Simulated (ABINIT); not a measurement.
# The band structure of TlCl

TlCl (space group Cmcm, No. 63); a = 4.271 Å, b = 12.222 Å and c = 4.717 Å. The bands below were taken from an LDA calculation by ABINIT (a plane-wave cutoff of 925 eV). Dots are the computed points. Zero is the top of the valence band.

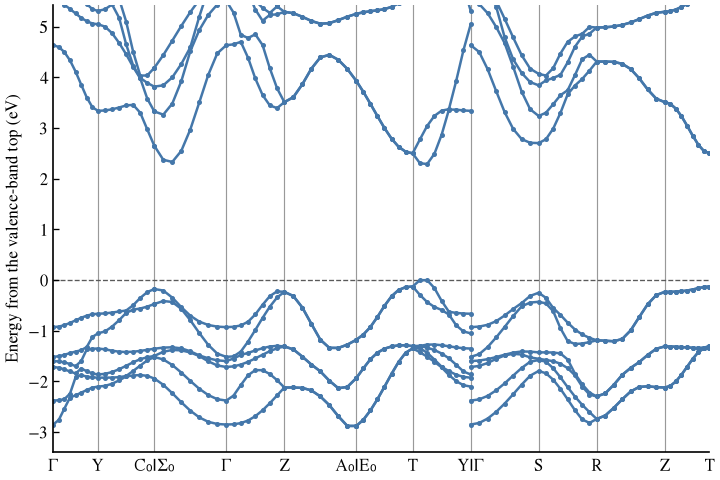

Both band edges lie between T and Y (about 25 % of the way from T) on this path. The gap is 2.29 eV and direct on this path, to within 0.01 eV. The uppermost set of filled bands, six in number, spans 2.9 eV on these lines. Gaps from LDA tend to fall short of measured ones, often by a third or more. No spin–orbit coupling is included, which for Tl changes the bands noticeably. TlCl normally takes another structure (Pm3̄m).

| point | highest filled (eV) | lowest empty (eV) | difference (eV) |
| --- | --- | --- | --- |
| Γ | −0.93 | 4.64 | 5.56 |
| Y | −0.66 | 3.34 | 4.00 |
| C₀ | −0.17 | 2.65 | 2.83 |
| Σ₀ | −0.17 | 2.65 | 2.83 |
| Z | −0.23 | 3.51 | 3.74 |
| A₀ | −1.18 | 3.93 | 5.11 |
| E₀ | −1.18 | 3.93 | 5.11 |
| T | −0.13 | 2.50 | 2.63 |
| S | −0.25 | 2.71 | 2.95 |

Measured cost of this study's runs, whether or not they are used above (ABINIT, LDA, TlCl, 4 atoms, cutoff 34 Ha), all on 4 MPI ranks of Intel Xeon Platinum 8488C (Sapphire Rapids), shared host:

| run | k-mesh | wall time |
| --- | --- | --- |
| SCF | 6×6×4 | 2.2 min |
| bands | – | 2 min |

Each time is that of one step. Some steps read the files of earlier runs, which need not all be listed here.
